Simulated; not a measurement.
# V_P in GaP: formation energy and charge states

A P vacancy (V_P) in GaP (F4̄3m), in a supercell of 54 atoms. The total energies were computed with r²SCAN. Formation energies are given under P-rich conditions. The solid line is the lowest formation energy, dotted lines continue each charge state, and the slope is the charge.

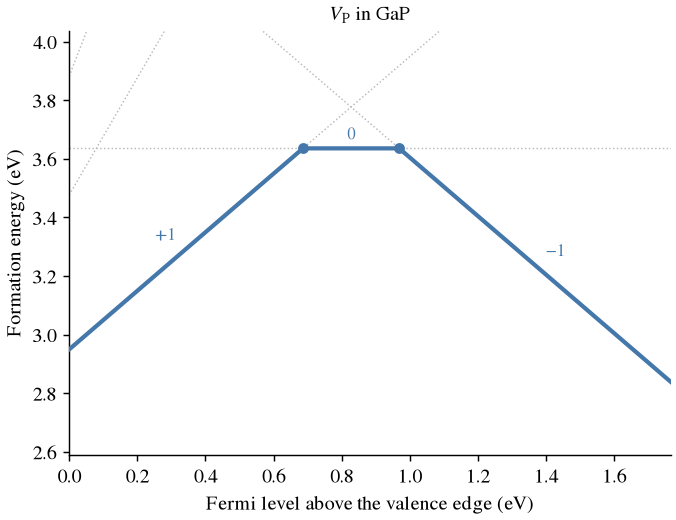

## Questions

1. Where is the level ε(+1/0)?

## Answers

1. 0.69 eV above the valence edge, which is 1.08 eV below the conduction edge.

Charge states from +3 to −1 were run. Charged states carry corrections for the periodic images and the potential's zero, of up to 0.65 eV. The gap is 1.76 eV in r²SCAN, as a rule still less than the measured one. Compounds other than the host aren't considered in these limits.

Measured cost of this study's runs, whether or not they are used above, all on 8 threads of Arm Neoverse V2, shared host:

| run | level | formula | atoms | charge | k-mesh | cutoff | runs | wall time |
| --- | --- | --- | --- | --- | --- | --- | --- | --- |
| relaxation of atoms | r2SCAN | Ga27P26 | 53 | -1 to +3 | 2×2×2 | 500 eV | 3 | 5.2 to 5.3 min each |
| relaxation of atoms | r2SCAN, spin-polarised | Ga27P26 | 53 | -1 to +3 | 2×2×2 | 500 eV | 4 | 12 to 21 min each |
| relaxation of atoms | r2SCAN | GaP | 2 | 0 | 6×6×6 | 500 eV | 1 | 1.2 s |
| SCF, from a saved state | r2SCAN | Ga27P26 | 53 | -1 to +3 | 2×2×2 | 500 eV | 3 | 41 to 42 s each |
| SCF, from a saved state | r2SCAN, spin-polarised | Ga27P26 | 53 | 0 | 2×2×2 | 500 eV | 6 | 2.7 to 3.2 min each |
| SCF and fields at the nuclei, from a saved state | r2SCAN, spin-polarised | Ga27P26 | 53 | -1 to +3 | 2×2×2 | 500 eV | 4 | 85 to 93 s each |
| SCF and bands | r2SCAN | GaP | 2 | 0 | 6×6×6 | 500 eV | 1 | 2.1 s |
| place-levels (post-processing) | r2SCAN | Ga27P26 | 53 | 0 | – | – | 1 | 0.67 s |

Each time is that of one step. Some steps read the files of earlier runs, which need not all be listed here.
